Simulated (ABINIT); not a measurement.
# Electron bands of CdS

Hawleyite (CdS), cubic, space group F4̄3m (No. 216); a = 5.916 Å. These bands were taken from a PBE calculation by ABINIT (a plane-wave cutoff of 1279 eV). Dots are the computed points. Zero is the top of the valence band.

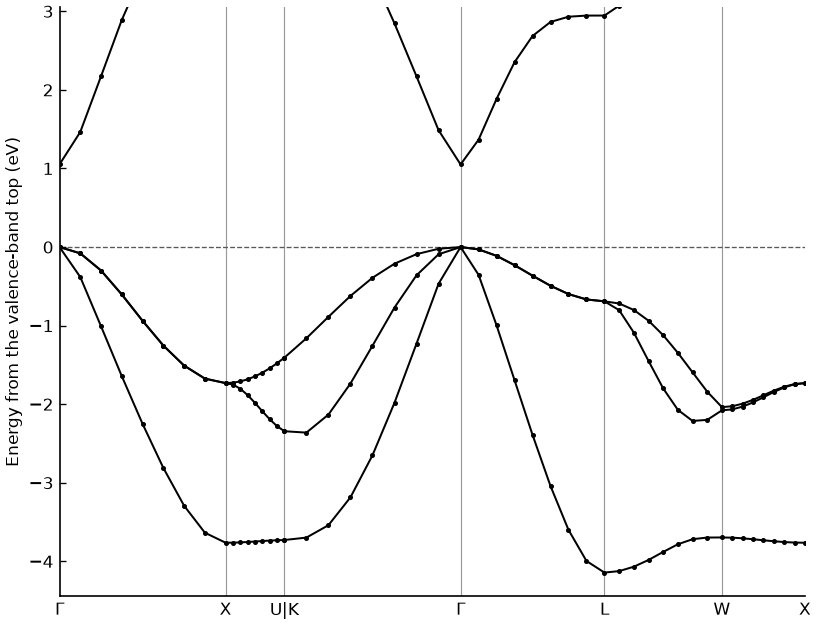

Both band edges lie at Γ on this path. The gap is 1.05 eV and direct on this path, to within 0.01 eV. The top valence bands (3 of them) reach down to −4.1 eV. Gaps from PBE tend to fall short of measured ones, often by a third or more. The run leaves out spin–orbit coupling, which splits some of these bands by up to a few tenths of an eV.

| point | highest filled (eV) | lowest empty (eV) | difference (eV) |
| --- | --- | --- | --- |
| Γ | 0.00 | 1.05 | 1.05 |
| X | −1.73 | 3.63 | 5.36 |
| U | −1.41 | 4.23 | 5.64 |
| K | −1.41 | 4.23 | 5.64 |
| L | −0.69 | 2.95 | 3.64 |
| W | −2.04 | 5.24 | 7.28 |

Some of these levels lie outside the frame of the plot.

Measured cost of this study's runs, whether or not they are used above (ABINIT, PBE, CdS, 2 atoms, cutoff 47 Ha), all on 8 MPI ranks of Intel Xeon Platinum 8488C (Sapphire Rapids), shared host:

| run | k-mesh | wall time |
| --- | --- | --- |
| SCF | 6×6×6 | 11 s |
| bands | – | 16 s |

Each time is that of one step. Some steps read the files of earlier runs, which need not all be listed here.
